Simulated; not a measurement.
# CuF₂: spin-wave dispersion

CuF₂ (space group P4/mmm, No. 123), with a = 3.747 Å and c = 3.607 Å. Magnons computed with LDA with a Hubbard term (U − J = 4.8 eV on Cu, a chosen value on which the result depends), from exchange couplings between the atomic moments.

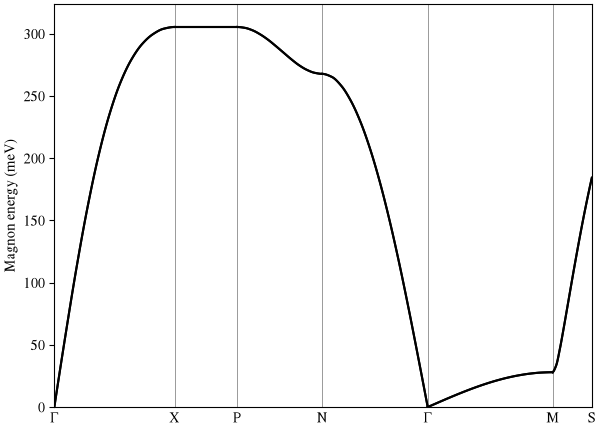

The order computed is antiferromagnetic, with moments of 0.67 μB on Cu. Of the magnetic orders that were compared for this material it has the lowest energy; the real crystal may still order differently. Two branches, one for each magnetic atom of the cell and coinciding, reach up to 305.5 meV, at X and P. From Γ towards X the energy starts out roughly in proportion to the wavevector, as it should in an antiferromagnet. The path runs in the Brillouin zone of the magnetic cell, which is smaller than that of the crystal. Spin–orbit coupling, which would open a small gap at Γ, is left out.

Whether CuF₂ takes this structure at room conditions isn't tested here.

Cost of the run (SCF, exchange couplings and bands, from a saved state, LDA+U, spin-polarised, CuF2, 6 atoms, k-mesh 4×8×8, cutoff 420 eV): 5.4 min of wall time on 2 threads of Arm Neoverse V2, shared host. The earlier runs whose files it reads are not counted.
